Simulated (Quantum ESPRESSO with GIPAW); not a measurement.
# Geometry and NMR shieldings of CH6FN

Shieldings are sensitive to bond lengths. How much do they change when the atoms of CH6FN are relaxed?

Method: DFT, PBEsol, plane-wave PAW (pslibrary 1.0.0 recipes), relaxation, in Quantum ESPRESSO with GIPAW 8.0dev (patched build).

**1. The structure**

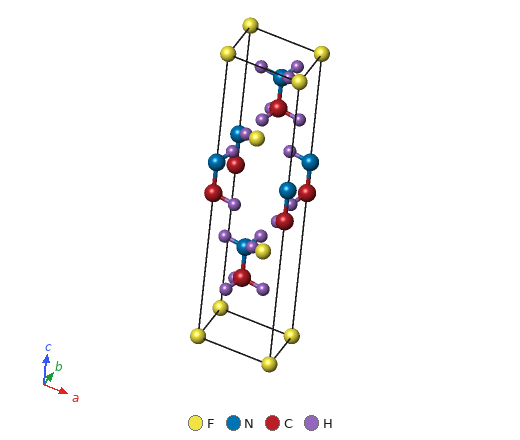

The cell as given, from a free direction (fluorine yellow, nitrogen blue, carbon red, hydrogen purple). This picture shows the conventional cell, with its axes. Some periodic images of atoms are drawn too.

**2. Relaxation**

The atoms that the input leaves free are moved downhill until their forces fall under the threshold; the cell stays fixed.

Contents of relax.in:

```
&control
  calculation = 'relax'
  prefix = 'x'
  outdir = './tmp/'
  pseudo_dir = './'
  nstep = 50
  forc_conv_thr = 6.0d-04
  etot_conv_thr = 1.0d-05
/
&system
  ibrav = 0
  nat = 9
  ntyp = 4
  ecutwfc = 50
  ecutrho = 340
  nbnd = 11
/
&electrons
  conv_thr = 1.0d-08
  mixing_beta = 0.7
  electron_maxstep = 100
/
&ions
/
ATOMIC_SPECIES
  F 18.998 F.pbesol-n-kjpaw_psl.1.0.0-gipaw.UPF
  N 14.007 N.pbesol-n-kjpaw_psl.1.0.0-gipaw.UPF
  C 12.011 C.pbesol-n-kjpaw_psl.1.0.0-gipaw.UPF
  H 1.008 H.pbesol-kjpaw_psl.1.0.0-gipaw.UPF
CELL_PARAMETERS angstrom
  2.24327493 1.29515538 4.55075377
  -2.24327493 1.29515538 4.55075377
  0.00000000 -2.59031076 4.55075377
ATOMIC_POSITIONS crystal
  F 0.99837100 0.99837100 0.99837100
  N 0.38282900 0.38282900 0.38282900
  C 0.49152100 0.49152100 0.49152100
  H 0.65152900 0.25439700 0.65152900
  H 0.65152900 0.65152900 0.25439700
  H 0.61423100 0.22852900 0.22852900
  H 0.25439700 0.65152900 0.65152900
  H 0.22852900 0.22852900 0.61423100
  H 0.22852900 0.61423100 0.22852900
K_POINTS automatic
  4 4 4 0 0 0
```

Launch:

```sh
> mpirun -np 4 pw.x -nk 4 -in relax.in > relax.out
```

Log:

```text
In N.pbesol-n-kjpaw_psl.1.0.0-gipaw.UPF the largest augmentation function (projectors 1 and 4, L = 1) is 9.4 times
     as large as its charge; the limit is 4.5
     Functions over the limit replaced by smooth ones with the moment of the charge, as mend_augmentation asks: 2
     This moves results (see INPUT_PW). Waves and levels in the save fit builds from 8.0dev_s219 on
     using ibrav=0 with symmetry is DISCOURAGED, use correct ibrav instead

     bravais-lattice index     =            0
     lattice parameter (alat)  =       9.8952  a.u.
     unit-cell volume          =     535.3472 (a.u.)^3
     number of atoms/cell      =            9
     number of atomic types    =            4
     number of electrons       =        22.00
     number of Kohn-Sham states=           11
     kinetic-energy cutoff     =      50.0000  Ry
     charge density cutoff     =     340.0000  Ry
     scf convergence threshold =      1.0E-08
     mixing beta               =       0.7000
     number of iterations used =            8  plain     mixing
     energy convergence thresh.=      1.0E-05
     force convergence thresh. =      6.0E-04
     Exchange-correlation= SLA-PW-PSX-PSC
                           (   1   4  10   8   0   0   0)
     nstep                     =           50

     celldm(1)=   9.895215  celldm(2)=   0.000000  celldm(3)=   0.000000
     celldm(4)=   0.000000  celldm(5)=   0.000000  celldm(6)=   0.000000

     crystal axes: (cart. coord. in units of alat)
               a(1) = (   0.428407   0.247341   0.869074 )
               a(2) = (  -0.428407   0.247341   0.869074 )
               a(3) = (   0.000000  -0.494681   0.869074 )

     reciprocal axes: (cart. coord. in units 2 pi/alat)
               b(1) = (  1.167116  0.673834  0.383550 )
               b(2) = ( -1.167116  0.673834  0.383550 )
               b(3) = (  0.000000 -1.347669  0.383550 )

     PseudoPot. # 1 for F  read from file:
     ./F.pbesol-n-kjpaw_psl.1.0.0-gipaw.UPF

     PseudoPot. # 2 for N  read from file:
     ./N.pbesol-n-kjpaw_psl.1.0.0-gipaw.UPF

     PseudoPot. # 3 for C  read from file:
     ./C.pbesol-n-kjpaw_psl.1.0.0-gipaw.UPF

     PseudoPot. # 4 for H  read from file:
     ./H.pbesol-kjpaw_psl.1.0.0-gipaw.UPF

     atomic species   valence    mass     pseudopotential
     F                 7.00    18.99800     F ( 1.00)
     N                 5.00    14.00700     N ( 1.00)
     C                 4.00    12.01100     C ( 1.00)
     H                 1.00     1.00800     H ( 1.00)

      6 Sym. Ops. (no inversion) found

   Cartesian axes

     site n.     atom                  positions (alat units)
         1        F      tau(   1) = (   0.0000000  -0.0000000   2.6029762  )
         2        N      tau(   2) = (   0.0000000   0.0000000   0.9981207  )
         3        C      tau(   3) = (  -0.0000000   0.0000000   1.2815050  )
         4        H      tau(   4) = (   0.1701340  -0.0982269   1.3535443  )
         5        H      tau(   5) = (  -0.0000000   0.1964538   1.3535443  )
         6        H      tau(   6) = (   0.1652373   0.0953998   0.9310299  )
         7        H      tau(   7) = (  -0.1701340  -0.0982269   1.3535443  )
         8        H      tau(   8) = (  -0.0000000  -0.1907996   0.9310299  )
         9        H      tau(   9) = (  -0.1652373   0.0953998   0.9310299  )

     number of k points=    13
                       cart. coord. in units 2pi/alat
        k(    1) = (   0.0000000   0.0000000   0.0000000), wk =   0.0312500
        k(    2) = (  -0.0000000  -0.3369172   0.0958875), wk =   0.1875000
        k(    3) = (   0.0000000   0.6738345  -0.1917749), wk =   0.0937500
        k(    4) = (  -0.2917789  -0.1684586   0.1917749), wk =   0.1875000
        k(    5) = (  -0.2917789   0.8422931  -0.0958875), wk =   0.3750000
        k(    6) = (  -0.2917789   0.5053759   0.0000000), wk =   0.1875000
        k(    7) = (   0.5835578   0.3369172  -0.3835498), wk =   0.0937500
        k(    8) = (   0.0000000   0.0000000   0.2876624), wk =   0.0625000
        k(    9) = (   0.0000000   1.0107517   0.0000000), wk =   0.1875000
        k(   10) = (   0.0000000   0.6738345   0.0958875), wk =   0.1875000
        k(   11) = (   0.8753367   0.5053759  -0.2876624), wk =   0.1875000
        k(   12) = (   0.8753367   0.1684586  -0.1917749), wk =   0.1875000
        k(   13) = (   0.0000000   0.0000000  -0.5753247), wk =   0.0312500

     Dense  grid:    56679 G-vectors     FFT dimensions: (  60,  60,  60)

     Smooth grid:    25527 G-vectors     FFT dimensions: (  45,  45,  45)

     Check: negative core charge=   -0.000006

     Initial potential from superposition of free atoms

     starting charge      21.9999, renormalised to      22.0000
     Starting wfcs are   18 randomized atomic wfcs

     Self-consistent Calculation

     iteration #  1     ecut=    50.00 Ry     beta= 0.70
     Davidson diagonalization with overlap
     ethr =  1.00E-02,  avg # of iterations =  2.0

     total energy              =    -111.61318634 Ry
     estimated scf accuracy    <       0.80267539 Ry

     iteration #  2     ecut=    50.00 Ry     beta= 0.70
     Davidson diagonalization with overlap
     ethr =  3.65E-03,  avg # of iterations =  2.0

     total energy              =    -111.79267125 Ry
[...]
Diagonalizing with lowered threshold

[...]
End of self-consistent calculation
     [one-electron energies left out]

!    total energy              =    -111.85357791 Ry
     total all-electron energy =      -391.375137 Ry
[...]
The total energy is the sum of the following terms:
     one-electron contribution =     -64.81980398 Ry
     hartree contribution      =      40.57420959 Ry
     xc contribution           =     -23.90458019 Ry
     ewald contribution        =     -39.47724382 Ry
     one-center paw contrib.   =     -24.22615951 Ry

     convergence has been achieved in   6 iterations

     Forces acting on atoms (cartesian axes, Ry/au):

[...]
Total force =     0.003964     Total SCF correction =     0.000019
     Energy error            =      8.1E-05 Ry
     Gradient error          =      2.8E-03 Ry/Bohr

     number of scf cycles    =   3
     number of bfgs steps    =   2

     energy             old  =    -111.8534973366 Ry
     energy             new  =    -111.8535779135 Ry

     CASE: energy            _new < energy            _old

     new trust radius        =       0.0036357146 bohr
     new conv_thr            =       0.0000000005 Ry

ATOMIC_POSITIONS (crystal)
[...]
XML data file
     NEW-OLD atomic charge density approx. for the potential

     Check: negative core charge=   -0.000006

     Self-consistent Calculation

[...]
Threshold (ethr) on eigenvalues was too large:
     Diagonalizing with lowered threshold

[...]
End of self-consistent calculation
     [one-electron energies left out]

!    total energy              =    -111.85359238 Ry
     total all-electron energy =      -391.375151 Ry
[...]
The total energy is the sum of the following terms:
     one-electron contribution =     -64.77554421 Ry
     hartree contribution      =      40.55290317 Ry
     xc contribution           =     -23.90104328 Ry
     ewald contribution        =     -39.50377131 Ry
     one-center paw contrib.   =     -24.22613674 Ry

     convergence has been achieved in   6 iterations

     Forces acting on atoms (cartesian axes, Ry/au):

[...]
Total force =     0.001089     Total SCF correction =     0.000021
     Energy error            =      1.4E-05 Ry
     Gradient error          =      6.8E-04 Ry/Bohr

     number of scf cycles    =   4
     number of bfgs steps    =   3

     energy             old  =    -111.8535779135 Ry
     energy             new  =    -111.8535923823 Ry

     CASE: energy            _new < energy            _old

     new trust radius        =       0.0007459836 bohr
     new conv_thr            =       0.0000000001 Ry

ATOMIC_POSITIONS (crystal)
[...]
XML data file
     NEW-OLD atomic charge density approx. for the potential

     Check: negative core charge=   -0.000006

     Self-consistent Calculation

[...]
Threshold (ethr) on eigenvalues was too large:
     Diagonalizing with lowered threshold

[...]
total energy              =    -111.85359344 Ry
[...]
iteration #  2     ecut=    50.00 Ry     beta= 0.70
     Davidson diagonalization with overlap
     ethr =  6.14E-10,  avg # of iterations =  3.0

     total energy              =    -111.85359347 Ry
     estimated scf accuracy    <       0.00000006 Ry

     iteration #  3     ecut=    50.00 Ry     beta= 0.70
     Davidson diagonalization with overlap
     ethr =  2.71E-10,  avg # of iterations =  2.0

     total energy              =    -111.85359348 Ry
     estimated scf accuracy    <          3.7E-09 Ry

     iteration #  4     ecut=    50.00 Ry     beta= 0.70
     Davidson diagonalization with overlap
     ethr =  1.69E-11,  avg # of iterations =  5.0

     total energy              =    -111.85359348 Ry
     estimated scf accuracy    <          2.7E-09 Ry

     iteration #  5     ecut=    50.00 Ry     beta= 0.70
     Davidson diagonalization with overlap
     ethr =  1.24E-11,  avg # of iterations =  2.0

     total energy              =    -111.85359348 Ry
     estimated scf accuracy    <          1.9E-10 Ry

     iteration #  6     ecut=    50.00 Ry     beta= 0.70
     Davidson diagonalization with overlap
     ethr =  8.82E-13,  avg # of iterations =  4.0

     End of self-consistent calculation
     [one-electron energies left out]

!    total energy              =    -111.85359348 Ry
     total all-electron energy =      -391.375153 Ry
     estimated scf accuracy    <          1.0E-11 Ry

     The total energy is the sum of the following terms:
     one-electron contribution =     -64.77569670 Ry
     hartree contribution      =      40.55287422 Ry
     xc contribution           =     -23.90083206 Ry
     ewald contribution        =     -39.50380432 Ry
     one-center paw contrib.   =     -24.22613463 Ry

     convergence has been achieved in   6 iterations

     Forces acting on atoms (cartesian axes, Ry/au):

[...]
atom    5 type  4   force =    -0.00000000   -0.00021307   -0.00007051
     atom    6 type  4   force =     0.00006208    0.00003584    0.00019988
     atom    7 type  4   force =     0.00018452    0.00010653   -0.00007051
     atom    8 type  4   force =    -0.00000000   -0.00007168    0.00019988
     atom    9 type  4   force =    -0.00006208    0.00003584    0.00019988

     Total force =     0.000682     Total SCF correction =     0.000003
     Energy error            =      1.1E-06 Ry
     Gradient error          =      4.1E-04 Ry/Bohr

     bfgs converged in   5 scf cycles and   4 bfgs steps
     (criteria: energy <  1.0E-05 Ry, force <  6.0E-04 Ry/Bohr)

     End of BFGS Geometry Optimization

     Final energy             =    -111.8535934837 Ry

     File ./tmp/x.bfgs deleted, as requested
Begin final coordinates

ATOMIC_POSITIONS (crystal)
[...]
H                0.6520987867        0.6520987867        0.2536337025
H                0.6166085409        0.2272858837        0.2272858837
H                0.2536337025        0.6520987867        0.6520987867
H                0.2272858837        0.2272858837        0.6166085409
H                0.2272858837        0.6166085409        0.2272858837
End final coordinates

     XML data file, charge density, pseudopotentials, collected wavefunctions

   JOB DONE.
```

Run time: 24 s. Hardware: 4 MPI ranks of Arm Neoverse V1, shared host; peak memory 0.41 GiB.

Step by step:

```tsv
step	energy less that of the first step (eV)	largest force (eV/Å)
1	0.0000	0.3178
2	-0.0041	0.2565
3	-0.0052	0.0712
4	-0.0054	0.0174
5	-0.0054	0.0105
```

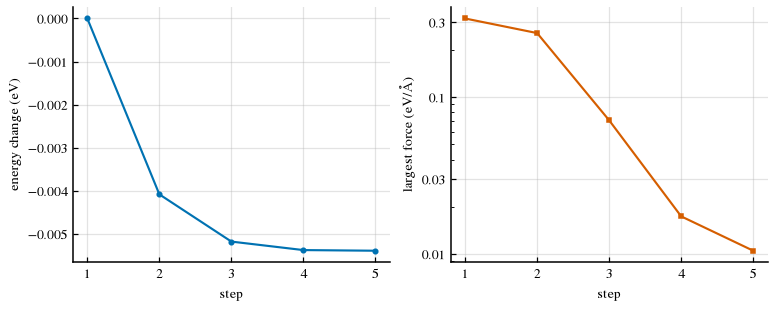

Energy and largest force along the relaxation.

Final coordinates:

```
CELL_PARAMETERS angstrom
2.24327 1.29516 4.55075
-2.24327 1.29516 4.55075
0.00000 -2.59031 4.55075
ATOMIC_POSITIONS crystal
F 0.99832 0.99832 0.99832
N 0.38289 0.38289 0.38289
C 0.49125 0.49125 0.49125
H 0.65210 0.25363 0.65210
H 0.65210 0.65210 0.25363
H 0.61661 0.22729 0.22729
H 0.25363 0.65210 0.65210
H 0.22729 0.22729 0.61661
H 0.22729 0.61661 0.22729
```

The relaxation ends 0.6 meV an atom lower, with a largest force of 0.010 eV/Å.

**3. Shieldings on the relaxed structure**

The current that a uniform magnetic field induces gives the shielding at each nucleus.

pw.x and gipaw.x (a patched development version of Quantum ESPRESSO), PBEsol, 55 Ry, mesh 4×4×4.

Contents of nmr.in:

```
&inputgipaw
  job = 'nmr'
  prefix = 'x'
  tmp_dir = './tmp/'
  restart_mode = 'from_scratch'
  verbosity = 'low'
  q_gipaw = 0.01
  spline_ps = .true.
  conv_threshold = 1.0d-11
  use_nmr_macroscopic_shape = .false.
  pawproj(1) = .true.
  pawproj(2) = .true.
  pawproj(3) = .true.
  pawproj(4) = .true.
/
```

Launch:

```sh
> mpirun -np 4 gipaw.x -in nmr.in > nmr.out
```

Log:

```text
[banner, memory and clock lines left out]
[a note of our patched build left out]

     Parallelizing q-star over 1 images

     IMPORTANT: XC functional enforced from input :
     Exchange-correlation= PBESOL
                           (   1   4  10   8   0   0   0)
     Any further DFT definition will be discarded
     Please, verify this is what you really want

     In N.pbesol-n-kjpaw_psl.1.0.0-gipaw.UPF the largest augmentation function (projectors 1 and 4, L = 1) is 9.4 times
     as large as its charge; the limit is 4.5
     Functions over the limit replaced by smooth ones with the moment of the charge, as in the saved run: 2

     Check: negative core charge=   -0.000006
[...]
projs nearly linearly dependent: l=0  n1,n2= 1, 2  s=  0.99970544
[...]
WARNING: some symmetry operations do not permute x, y and z, so the susceptibility and the shape term are
     wrong: all shieldings move alike (in wurtzite BN nosym gave 13 and 6 ppm more at 3 and 6 points an axis).
     Run pw.x with nosym, and raise the mesh until the susceptibility stays

[...]
F       1    anisotropy:   -126.19    eta:    0.0000
[...]
Atom  2  N   pos: (  0.000000 -0.000000  0.998275)  Total sigma:         205.76
[...]
N       2    anisotropy:    -20.66    eta:    0.0000
[...]
Atom  3  C   pos: (  0.000000  0.000000  1.280792)  Total sigma:         144.00
[...]
C       3    anisotropy:     42.17    eta:    0.0000
[...]
Atom  4  H   pos: (  0.170705 -0.098557  1.353871)  Total sigma:          21.82
[...]
H       4    anisotropy:     10.05    eta:    0.2133
[...]
Atom  5  H   pos: ( -0.000000  0.197113  1.353871)  Total sigma:          21.82
[...]
Atom  6  H   pos: (  0.166788  0.096295  0.930935)  Total sigma:          14.65
[...]
H       6    anisotropy:     30.88    eta:    0.0865
[...]
Atom  7  H   pos: ( -0.170705 -0.098557  1.353871)  Total sigma:          21.82
[...]
Atom  8  H   pos: (  0.000000 -0.192591  0.930935)  Total sigma:          14.65
[...]
Atom  9  H   pos: ( -0.166788  0.096295  0.930935)  Total sigma:          14.65
[...]
```

Wall time 65 s (4 MPI ranks); peak memory 0.36 GiB; 4.4 min of CPU time.

Before and after:

```tsv
site	atom no.	mean bond before (Å)	after (Å)	σ_iso before (ppm)	after (ppm)
F	1	1.629	1.619	267.2	265.5
N	2	1.165	1.171	207.7	205.8
C	3	1.193	1.195	144.8	144.0
H(1)	4	1.096	1.101	21.94	21.82
H(2)	6	1.059	1.068	14.98	14.65
```

**4. Summary of results**

- σ_iso of F: 265.5 ppm
- σ_iso of N: 205.8 ppm
- σ_iso of C: 144.0 ppm
- σ_iso of H(1): 21.82 ppm
- σ_iso of H(2): 14.65 ppm

**Reading.** The largest change of shielding is -1.9 ppm, on N. The largest move of an atom is 0.009 Å in the cell's frame. Hydrogen's values are less sure: spans of ¹H carry errors of some ppm on PAW files, the bulk susceptibility matters on its narrow scale, and it is treated as a fixed classical nucleus at 0 K. Groups such as CNH3 and NCH3 often reorient fast at room temperature, which averages anisotropies and couplings that this rigid-lattice calculation keeps whole. This build of gipaw.x prints that it is not audited and that its numbers are no references by themselves. The session's other runs are not shown; 0 of its 15 runs failed.

[Banner, clock, file and message-heading lines were taken out of the pw.x and gipaw.x logs.]

[Logs are printed without paths, hosts, clocks, repeated set-up lines and the standing remarks that a program may print on its own settings, such as how far it seeks lower states.]

[Hosts, paths, dates, database ids (printed as entryN), source tags and the programs' standing remarks are cut or masked in the printed files.]
